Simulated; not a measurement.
**Single-point calculation of C2H8ClGaO**

System: C2H8ClGaO, multiplicity 3.
Method: UKS CAM-B3LYP/def2-mTZVP.

Some settings of this run were made unusual or wrong on purpose. The geometry comes from this level: PBE0-D4/def2-TZVP. Figures and captions count atoms from 1; the log counts them from 0 in places.

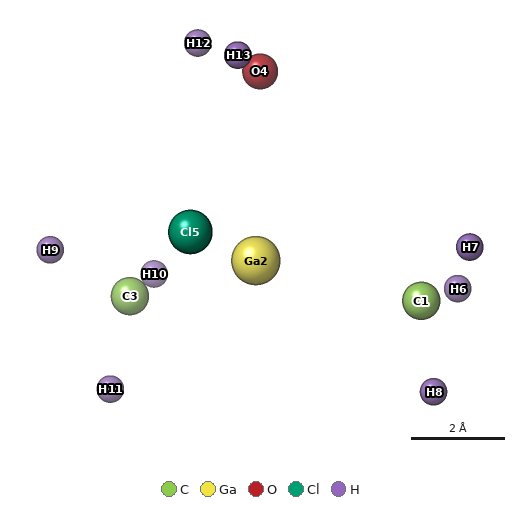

Fig. 1: The structure (ball-and-stick view, seen at a tilt; atoms are numbered from 1 in the order of the input). Sticks are drawn by distance; a stretched bond gets none, so the picture shows separate pieces.

The input
```yaml
crystal:
  periodic: [false, false, false]
  atoms:
    - {symbol: C, position_ang: [-3.407490, 0.482086, -1.623543]}
    - {symbol: Ga, position_ang: [0.158027, 0.009262, -0.751929]}
    - {symbol: C, position_ang: [1.927352, -2.921127, 0.693858]}
    - {symbol: O, position_ang: [0.672888, 2.722321, 2.312349]}
    - {symbol: Cl, position_ang: [2.722279, 2.481297, -3.019456]}
    - {symbol: H, position_ang: [-4.645054, -0.273972, -0.155238]}
    - {symbol: H, position_ang: [-3.822652, 2.485519, -1.878049]}
    - {symbol: H, position_ang: [-3.843100, -0.488810, -3.392670]}
    - {symbol: H, position_ang: [3.873675, -2.445503, 1.186877]}
    - {symbol: H, position_ang: [0.961988, -3.640735, 2.372205]}
    - {symbol: H, position_ang: [1.995559, -4.454869, -0.686752]}
    - {symbol: H, position_ang: [1.759729, 2.064821, 3.616282]}
    - {symbol: H, position_ang: [1.685726, 3.913949, 1.354222]}
basis:
  gaussian: {orbitals: def2-mTZVP}
magnetization: {spin_polarized: true, initial_magnetization: 2}
hamiltonian: {xc: {name: CAM-B3LYP}}
output: {forces: true}
```

Hardware: 4 threads of Arm Neoverse V2, 23 GiB of memory available, shared host.

Command:
```bash
dft run in.yaml --threads 4 --pin off --events-out ev --progress --plain --max-ram 11315MiB
```

The program's output
```
Functional definition: CAM-B3LYP
  name "CAM-B3LYP"
  cite "Yanai, Tew & Handy, Chem. Phys. Lett. 393, 51 (2004) doi:10.1016/j.cplett.2004.06.011"
  cite "Iikura, Tsuneda, Yanai & Hirao, J. Chem. Phys. 115, 3540 (2001) doi:10.1063/1.1383587"
  cite "Becke, Phys. Rev. A 38, 3098 (1988) doi:10.1103/PhysRevA.38.3098"
  cite "Lee, Yang & Parr, Phys. Rev. B 37, 785 (1988) doi:10.1103/PhysRevB.37.785"
  cite "Vosko, Wilk & Nusair, Can. J. Phys. 58, 1200 (1980) doi:10.1139/p80-159"
  parameter alpha = 0.19
  parameter beta = 0.46
  parameter omega = 0.33/bohr
  parameter ac = 0.81
  # Exact exchange under (alpha + beta erf(omega r))/r, Becke's under what is left of 1/r.
  exchange = (1 - alpha - beta)*b88_x + beta*b88_x_sr(omega) + alpha*exact_x + beta*exact_x_lr(omega)
  correlation = (1 - ac)*vwn5_c + ac*lyp_c
1366 factors; integrals over basis functions are off by at most 2.4e-4 eV
436 factors; integrals over basis functions are off by at most 3.4e-5 eV
mean field evaluation 1: about -69105.4389 eV, gradient 5.0e1 eV
mean field evaluation 2: about -68812.0802 eV, gradient 1.4e2 eV
mean field evaluation 4: about -69114.2180 eV, gradient 2.6e1 eV
mean field evaluation 8: about -69118.1470 eV, gradient 1.5e0 eV
mean field evaluation 16: about -69119.3932 eV, gradient 8.3e-1 eV
mean field evaluation 32: about -69119.4595 eV, gradient 6.0e-3 eV
mean field evaluation 64: about -69111.8108 eV, gradient 2.8e1 eV
mean field evaluation 96: about -69118.2018 eV, gradient 9.9e-3 eV
mean field evaluation 128: about -69118.2018 eV, gradient 7.3e-6 eV
mean field evaluation 160: about -69118.1866 eV, gradient 1.1e-2 eV
mean field evaluation 192: about -69118.1866 eV, gradient 1.2e-5 eV
mean field evaluation 224: about -69119.3635 eV, gradient 9.1e-1 eV
mean field evaluation 256: about -69119.4377 eV, gradient 2.3e-1 eV
mean field -69119.45947968 eV, -2540.0932850260 hartree, gradient 7.8e-6 eV, S^2 4.749921; 8 other end points of the search recorded, 0 dependent functions left out
the calculation of the forces begins
reference -69119.45972969 eV, -2540.0932942136 hartree; 39, 37 occupied and 105, 107 virtual orbitals, 1366 factors
Total energy: -69119.45972969 eV, -2540.0932942136 hartree
Atom 0 at    -3.407490     0.482086    -1.623543 Å, force    -1.927795     0.310683    -0.546479 eV/Å
Atom 1 at     0.158027     0.009262    -0.751929 Å, force     0.605124     0.282855    -0.202442 eV/Å
Atom 2 at     1.927352    -2.921127     0.693858 Å, force     0.801728    -1.407866     0.615479 eV/Å
Atom 3 at     0.672888     2.722321     2.312349 Å, force     2.684253     0.605095     0.388142 eV/Å
Atom 4 at     2.722279     2.481297    -3.019456 Å, force    -0.490976    -0.414578     0.428205 eV/Å
Atom 5 at    -4.645054    -0.273972    -0.155238 Å, force     1.197256     0.744249    -1.439323 eV/Å
Atom 6 at    -3.822652     2.485519    -1.878049 Å, force     0.388203    -2.010518     0.248714 eV/Å
Atom 7 at    -3.843100    -0.488810    -3.392670 Å, force     0.410513     0.963376     1.741423 eV/Å
Atom 8 at     3.873675    -2.445503     1.186877 Å, force    -1.855863    -0.475345    -0.458379 eV/Å
Atom 9 at     0.961988    -3.640735     2.372205 Å, force     0.945150     0.659162    -1.589696 eV/Å
Atom 10 at     1.995559    -4.454869    -0.686752 Å, force    -0.055176     1.448023     1.333656 eV/Å
Atom 11 at     1.759729     2.064821     3.616282 Å, force    -1.415389     0.973821    -1.865658 eV/Å
Atom 12 at     1.685726     3.913949     1.354222 Å, force    -1.287029    -1.678957     1.346359 eV/Å
Dipole moment:    -1.372671    -0.904824     1.173825 e Å
```

What the run reported

- outcome: converged
- total energy: −69119.4597 eV
- ⟨S²⟩: 4.750
- SCF solution under orbital rotations: stable
- largest force (length of the vector): 2.779 eV/Å
- dipole moment: 9.70 D
- wall time: 51 s (CPU time 3.2 min)
- peak memory: 0.91 GiB

This input holds a deliberate fault: the coordinates are scaled as if typed in the wrong unit. The program still converged, but the numbers can't be taken as results for the intended system. ⟨S²⟩ is 4.75 against 2.00 for a pure state: the solution is spin-contaminated.
